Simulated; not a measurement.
**CH4AlNO: inputs that go wrong**

3 inputs were typed for CH4AlNO. Each is run as it stands; the log then has to tell whether the result can be used.

Program: an electronic-structure code, Gaussian basis. Level of theory: the settings change from run to run. These are calculated values, not measurements.

### Step 1. The relaxed structure

The structure was relaxed beforehand with PBE0-D4 in a triple-zeta def2 set.

8 atoms, charge 0, spin multiplicity 1.

Atoms are counted from 1 here; the program's logs count them from 0.

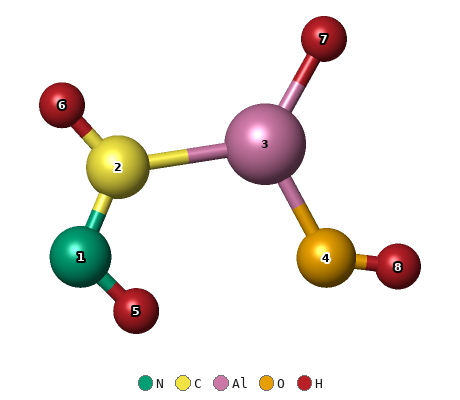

The geometry (nitrogen teal, carbon yellow, aluminium pink, oxygen amber, hydrogen red); atoms are numbered from 1 in the order of the file.

### Step 2. Try 1

File in.yaml:

```yaml
crystal:
  periodic: [true, true, true]
  atoms:
    - {symbol: N, position_ang: [-1.246490, 1.457523, 0.273193]}
    - {symbol: C, position_ang: [0.012610, 1.299125, 0.145440]}
    - {symbol: Al, position_ang: [0.809709, -0.484812, -0.132332]}
    - {symbol: O, position_ang: [-0.411028, -1.660792, -0.162199]}
    - {symbol: H, position_ang: [-1.736978, 0.560976, 0.211357]}
    - {symbol: H, position_ang: [0.599070, 2.226541, 0.202732]}
    - {symbol: H, position_ang: [2.338473, -0.857922, -0.310210]}
    - {symbol: H, position_ang: [-0.273168, -2.597736, -0.283881]}
basis:
  gaussian: {orbitals: aug-cc-pVDZ}
hamiltonian: {xc: {name: revPBE0}}
output: {forces: true}
```

The run is started by

```console
> dft run in.yaml --threads 2 --pin off --events-out ev --progress --plain --max-ram 4352MiB
```

Output:

```text
Error: YAML parse error: error: line 2 column 3: crystal: missing field `lattice` (a structure is typed as `lattice` and `atoms`, a molecule's as `atoms` in Å alone, or read from a run's directory, `checkpoint`)
 --> <input>:2:3
  |
1 | crystal:
2 |   periodic: [true, true, true]
  |   ^ crystal: missing field `lattice` (a structure is typed as `lattice` and `atoms`, a molecule's as `atoms` in Å alone, or read from a run's directory, `checkpoint`)
3 |   atoms:
4 |     - {symbol: N, position_ang: [-1.246490, 1.457523, 0.273193]}
  |
```

Run time: 0.05 s. Hardware: 2 threads of Arm Neoverse V2, shared host.

**Diagnosis.** The program refused the input. The molecule is marked periodic without a cell. Fix: set periodic to false, or give a lattice.

### Step 3. Try 2

File in.yaml:

```yaml
crystal:
  periodic: [false, false, false]
  atoms:
    - {symbol: N, position_ang: [-2.742277, 3.206550, 0.601024]}
    - {symbol: C, position_ang: [0.027742, 2.858076, 0.319968]}
    - {symbol: Al, position_ang: [1.781360, -1.066587, -0.291129]}
    - {symbol: O, position_ang: [-0.904262, -3.653742, -0.356838]}
    - {symbol: H, position_ang: [-3.821351, 1.234147, 0.464985]}
    - {symbol: H, position_ang: [1.317955, 4.898390, 0.446011]}
    - {symbol: H, position_ang: [5.144640, -1.887429, -0.682461]}
    - {symbol: H, position_ang: [-0.600969, -5.715018, -0.624539]}
basis:
  gaussian: {orbitals: pcseg-2, final_grid: {core_spheres: 20, valence_spheres: 16, degree: 47}}
magnetization: {spin_polarized: true, initial_magnetization: 0}
hamiltonian: {xc: {name: revPBE0}, dispersion: d4, pseudopotentials: {relativity: scalar}}
output: {forces: true}
```

Launched as before.

Output:

```text
Functional definition: revPBE0
  name "revPBE0"
  cite "Zhang & Yang, Phys. Rev. Lett. 80, 890 (1998) doi:10.1103/PhysRevLett.80.890"
  cite "Adamo & Barone, J. Chem. Phys. 110, 6158 (1999) doi:10.1063/1.478522"
  cite "Perdew, Burke & Ernzerhof, Phys. Rev. Lett. 77, 3865 (1996) doi:10.1103/PhysRevLett.77.3865"
  parameter a = 0.25
  parameter kappa = 1.245
  parameter beta = 0.06672455060314922
  exchange = (1 - a)*pbe_x(kappa = kappa, mu = beta*pi^2/3) + a*exact_x
  correlation = pbe_c(beta = beta)
948 factors; their error is unknown
mean field evaluation 1: about -11155.6584 eV, gradient 9.1e1 eV
mean field evaluation 2: about -10460.7376 eV, gradient 1.6e2 eV
mean field evaluation 4: about -10723.1327 eV, gradient 1.5e2 eV
mean field evaluation 8: about -11213.1841 eV, gradient 2.9e0 eV
mean field evaluation 16: about -11218.9078 eV, gradient 3.0e0 eV
mean field evaluation 32: about -11221.2547 eV, gradient 3.0e-5 eV
mean field evaluation 64: about -11221.2476 eV, gradient 2.7e-1 eV
mean field evaluation 96: about -11216.6427 eV, gradient 1.6e1 eV
mean field evaluation 128: about -11221.2040 eV, gradient 2.6e-1 eV
mean field evaluation 160: about -11221.2449 eV, gradient 1.1e-1 eV
mean field evaluation 192: about -11220.4918 eV, gradient 1.4e-1 eV
Error: SIGTERM received: run cancelled behind 207 evaluations of the mean field
```

Run time: 91 s. Hardware: 2 threads of Arm Neoverse V2, shared host.

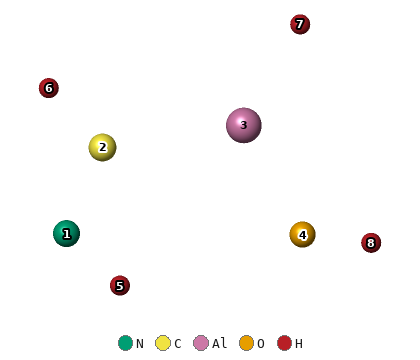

The geometry of this input.

**Diagnosis.** Time ran out. The geometry is stretched to more than twice its size. The shortest distance is 2.10 Å (O4–H8), against 0.95 Å in the relaxed molecule. To mend it, use the relaxed coordinates.

### Step 4. Try 3

File in.yaml:

```yaml
crystal:
  periodic: [false, false, false]
  atoms:
    - {symbol: N, position_ang: [-1.246490, 1.457523, 0.273193]}
    - {symbol: C, position_ang: [0.012610, 1.299125, 0.145440]}
    - {symbol: Al, position_ang: [0.809709, -0.484812, -0.132332]}
    - {symbol: O, position_ang: [-0.411028, -1.660792, -0.162199]}
    - {symbol: H, position_ang: [-1.736978, 0.560976, 0.211357]}
    - {symbol: H, position_ang: [0.599070, 2.226541, 0.202732]}
    - {symbol: H, position_ang: [2.338473, -0.857922, -0.310210]}
    - {symbol: H, position_ang: [-0.273168, -2.597736, -0.283881]}
basis:
  gaussian: {orbitals: aug-cc-pVDZ}
hamiltonian: {xc: {name: HF}}
correlation: {method: mp2, frozen_orbitals: {N: 0}}
accuracy: high
output: {forces: true}
```

The command is unchanged.

Output:

```text
Functional definition: HF
  name "HF"
  cite "Fock, Z. Phys. 61, 126 (1930) doi:10.1007/BF01340294"
  parent pbe
  exchange = exact_x
  correlation = 0
Error: "frozen_orbitals" has no count for C
```

Run time: 0.05 s. Hardware: 2 threads of Arm Neoverse V2, shared host.

What is wrong: The program refused the input. Frozen orbitals are typed for one element alone, and the program wants a count for each. Cure: leave frozen_orbitals out, or give every element a count that its core really has.

### Step 5. Summary

```tsv
try	level	ended	cause	time
1	revPBE0/aug-cc-pVDZ	refused	the molecule is marked periodic without a cell	0.05 s
2	revPBE0/pcseg-2	timeout	the geometry is stretched to more than twice its size	91 s
3	MP2/aug-cc-pVDZ	refused	frozen orbitals are typed for one element alone, and the program wants a count for each	0.05 s
```

In words: 2 refused, 1 timeout. A refusal costs next to no computing time.
